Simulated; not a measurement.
# Na_Sr (+1) in a 54-atom cell of SrO (Fm-3m), part 2 of 2

One charge state (+1) of a substitutional impurity in SrO (Fm-3m), run in a cell of 54 host atoms with 1 Sr taken out and 1 Na put in.

Plane-wave PAW DFT, r2SCAN; relaxation and single points of a defect supercell at fixed charge in a uniform background.

So far: The structure; Relaxation, r2SCAN.

### Step 3. Single point

Level of this step: plane-wave PAW DFT, r2SCAN; single point of a charged defect supercell on the structure relaxed with r2SCAN; PAW set soft_1.

The relaxed structure is kept and the sampling changed to a 2×2×2 shifted mesh. This run also reports how far each state near the gap is spread.

The sampling is now a 2×2×2 shifted mesh.

qp1.point/input.yaml

```yaml
crystal:
  checkpoint: "../qp1.relax_smeared.run"
  host: checkpoint
total_charge: 1
basis:
  ecutwfc: 500
  xc_grid: 2
hamiltonian:
  xc: r2scan
  pseudopotentials: { kind: paw, paw: { folder: soft_1 } }
kpoints:
  mp_grid: { grid: [2, 2, 2], shift: [0.5, 0.5, 0.5] }
scf:
  occupations: { method: fermi_dirac, width: 0.01 }
  max_iter: 60
output:
  forces: true
  eigenvalues: true
  charged_corrections:
    epsilon: 3.86
    static_epsilon: 21.43
    defect_position: [0.5, 0.5, 0.5]
  eigenstates: { localisation: true }
  populations: true
  band_densities: [{ bands: [v1, v1] }, { bands: [c1, c1] }]
  write_density: true
  write_potential: true
  volumetric_format: npy
checkpoint:
  read: "../qp1.relax_smeared.run"
  write: "../qp1.point.run"
  compress: false
  write_wavefunctions: false
  write_every: 100000
```

The run is started by

```bash
dft run input.yaml --threads 4 --pin off --max-ram 15073MiB --backend cpu --events-out ev --progress --plain --runs-dir out
```

Numbers of over 12 decimals in the logs are rounded to 6 here.

What it wrote:

```text
[...]
crystal.checkpoint: the structure is that of <dir>, a `relax` run, at its step 5: its result, under r2scan at a charge of 1 e; 54 atoms read, 0 with a starting moment; crystal.structure_sha256 for this input is
[...]
Crystal: 54 atoms, lattice volume = 927.516 Å³
Basis set: ecut = 500 eV, 23505 PW (Γ), exchange–correlation on 160×160×160 points (8 copies of the dense FFT grid, shifted against one another)
Bands: 269, of which v1, the nominal top of the filled ones, is band 215 counted from 1 (214 counted from 0)
Symmetry: 1 space group operations
[...]
k-points: 4 of 8 (time reversal used)
[...]
Stability of the state it starts from, as read at its close in the unpolarized treatment: not read negative (Ritz values of 1 − χ₀K, real part plus size of imaginary part, from 1.1 to 1.4, by its mixing steps under no symmetry)
[...]
SCF iter  13: F=-109367.086999 eV  HF=-109367.086999 eV  |F-HF|=2.47e-8  |Δ(HF+E_count)|=   1.35e-8  Δρ=2.25e-6  dr2=4.28e-8  dr2_τ=5.20e-9  ethr=2.33e-11  ⟨swp⟩=19.0  Hψ=9973  notcnv=0
SCF 1 converged in 13 iterations: F = -109367.086999 eV  dr2 = 4.28e-8
[...]
SCF converged after 13 iterations
Free energy (F): -109367.086999 eV
[...]
Internal energy: -109367.065667 eV  (E = F + TS)
E sigma→0 (E₀):  -109367.076333 eV
Entropy (-TS):   -0.021332 eV (-0.395 meV/atom)
Fermi energy:    7.059572 eV
[...]
--- Forces (eV/Å), atoms counted from 1 ---
  atom   1  Sr     0.00179508    -0.00066335     0.00081738
  atom   2  O      0.00140480    -0.00118408    -0.00010724
  [... 24 atoms left out ...]
  atom  27  Na    -0.00137829     0.00296032    -0.00011642
  [... 1 atom left out ...]
  atom  29  Sr     0.00039471    -0.00272506    -0.00540824
  atom  30  O      0.00226971     0.00340506    -0.01241761
  [... 2 atoms left out ...]
  atom  33  Sr    -0.00032548    -0.00489688     0.00087321
  atom  34  O      0.00120365    -0.01463266     0.00177160
  [... 1 atom left out ...]
  atom  36  O      0.01508344    -0.00011344    -0.00570865
  [... 8 atoms left out ...]
  atom  45  Sr    -0.00329025    -0.00234751     0.00177385
  atom  46  O     -0.01224649     0.00110593     0.00487608
  [... 1 atom left out ...]
  atom  48  O     -0.00228315     0.01245923    -0.00388985
  [... 3 atoms left out ...]
  atom  52  O     -0.00279355    -0.00521541     0.01338181
  [... 2 atoms left out ...]
  max |Σ_I F_I| component: 1.08e-2 eV/Å
--- Charged-cell corrections in eV (Makov–Payne, q = +1.000 e, ε = 3.860 of the electrons, 21.430 with the ions) ---
[...]
E_corr1          = +0.552417  (monopole, q²α_M/2εL)
  F Makov-Payne    = n/a  (the rows are of the electrons' constant alone; dft place-levels tells what screens the charge)
[...]
--- Band table (eV) ---
[...]
[... further k-points left out ...]
--- Löwdin populations: 54 sites ---
  site symbol       q [e]
     0     Sr      8.3263
     1      O      7.3163
  [... 24 atoms left out ...]
    26     Na      8.3509
  [... 1 atom left out ...]
    28     Sr      8.3200
    29      O      7.3062
  [... 2 atoms left out ...]
    32     Sr      8.3200
    33      O      7.3065
  [... 1 atom left out ...]
    35      O      7.3064
  [... 8 atoms left out ...]
    44     Sr      8.3200
    45      O      7.3065
  [... 1 atom left out ...]
    47      O      7.3063
  [... 3 atoms left out ...]
    51      O      7.3062
  [... 2 atoms left out ...]
  spilling = 0.017076 (of n_electrons = 430.000000)
--- Band densities, each state counted as filled ---
  window                                       electrons  max residual (eV)  cut levels
  bands: [v1, v1]                               2.000000             1.1e-7           1
  bands: [c1, c1]                               2.000000             1.1e-7           1
```

Run time: 2.2 min. Hardware: 4 threads of Arm Neoverse V2, shared host; peak memory 5.7 GiB; 8.6 min of CPU time.

Under r2SCAN at a 2×2×2 shifted mesh the largest force component on this structure is 0.02 eV/Å.

States next to the filling edge at the first k-point, on the run's own zero (eigenstates.tsv). The participation number counts the atoms that a state is spread over, of 54; bands count from 0.

```csv
spin,band,energy (eV),occupation,participation,largest share on,share
both,208,6.991,2.00,25.0,O24,0.06
both,209,6.991,2.00,25.0,O32,0.06
both,210,7.003,1.99,30.2,O12,0.04
both,211,7.012,1.98,24.1,O2,0.08
both,212,7.013,1.98,24.1,O30,0.08
both,213,7.015,1.98,23.7,O30,0.05
both,214,7.105,0.02,28.6,O48,0.05
both,215,7.105,0.02,28.6,O30,0.05
both,216,11.671,0.00,47.3,Sr1,0.03
both,217,11.680,0.00,47.4,Sr39,0.03
both,218,11.680,0.00,47.4,Sr3,0.03
```

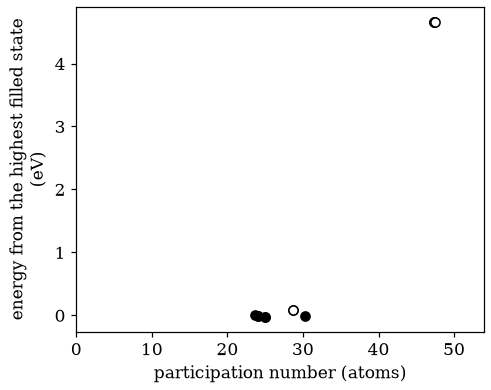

States next to the filling edge at the first k-point: energy against spread. Filled marks are occupied, open marks empty.

Löwdin populations of the atoms near the centre, and their excess over far atoms of the same element, which can also hold differences between inequivalent host sites (the log counts sites from 0):

```csv
atom,distance from the centre (Å),electrons,excess
Na27,0.01,8.351,-
O48,2.65,7.306,-0.024
O36,2.65,7.306,-0.024
O52,2.65,7.306,-0.024
O30,2.66,7.306,-0.024
O46,2.66,7.306,-0.024
O34,2.66,7.306,-0.024
Sr45,3.61,8.320,-0.005
```

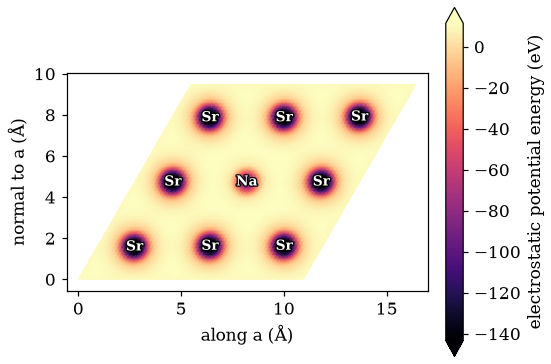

Electrostatic potential energy in the ac plane at fractional y = 0.500, through the centre, with atoms of Sr and Na within 0.45 Å of it. With pseudopotentials it is smooth inside the atoms' cores, unlike the true potential.

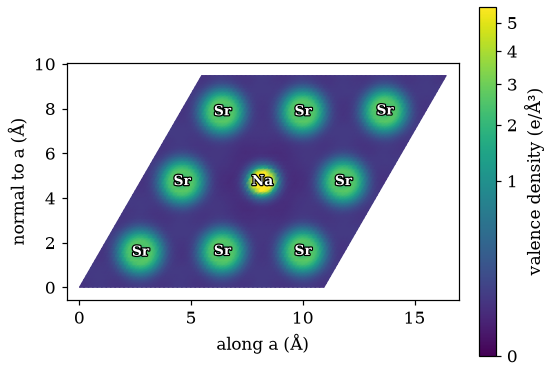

Valence density in the ac plane at fractional y = 0.500, through the centre, with atoms of Sr and Na within 0.45 Å of it. It is the smooth field of the valence electrons, not physical close to the nuclei. The colour scale is stretched toward low values.

From the caveats of place-levels on the r2SCAN run of this state at a 2×2×2 shifted mesh, each cut to its opening words:

- charge +1: it parts from the run at its places by a charge that spreads by about 4.3 Å along one vector (1.5 Å or more is wide), by its potential at epsilon 3.86, taken [...]
- charge +1: its alignment with the host at atomic sites is doubtful: the cell is too small to show whether the defect's potential has decayed: take a larger one

### Step 4. Results

```
charge                                                                 : +1
total moment                                                           : none, the run has no spin polarisation
energy over the lowest state of this charge, uncorrected               : 0.05 eV
energy gained in the first finished relaxation of this state as set up : 0.65 eV, from the randomly displaced start
largest displacement from the ideal sites                              : 0.08 Å
neighbours of Na27                                                     : O 2.65, O 2.65, O 2.65, O 2.66, O 2.66, O 2.66 Å
move of Na27 off its site                                              : 0.00 Å
states at the filling edge                                             : filled in part
```

**Reading.** At charge +1 the cell relaxes by 0.65 eV from its start (a figure that depends in part on that start) in its first finished relaxation; after the last one (r2SCAN) atoms stand up to 0.08 Å from the ideal sites. place-levels (r2SCAN) holds charge +1 at 2 μB (lowest) and 0 μB (0.05 eV over the lowest), and puts (+1/0) at 0.00 eV (with band filling) above the valence top, with a gap of 3.80 eV. Another run of this charge, with another spin or start, lies 0.05 eV lower under r2SCAN at a 2×2×2 shifted mesh, a margin that sampling or further relaxation can turn. The energy fell by 0.653 eV from the randomly displaced start; against the sites as typed, O48 ends farthest off, by 0.08 Å, once the mean shift is taken out. Under r2SCAN at a 2×2×2 shifted mesh, some levels at the filling edge are filled in part, under a smearing of 0.01 eV. Fixed occupations did not converge here, and a width of 0.01 eV did. What this leaves open: r2SCAN makes the gap too small and tends to spread out bound carriers.

[Logs are printed without paths, hosts, clocks, repeated set-up lines and the standing remarks that a program may print on its own settings, such as how far it seeks lower states.]

[Hosts, paths, dates, database ids (printed as entryN), source tags and the programs' standing remarks are cut or masked in the printed files.]

[A defect's name tells the site on which it was built; relaxed atoms can leave that site.]

[For some hosts the program warned that the k-mesh of the response run may be too coarse for force constants and the static dielectric constant; such warnings are not shown here.]
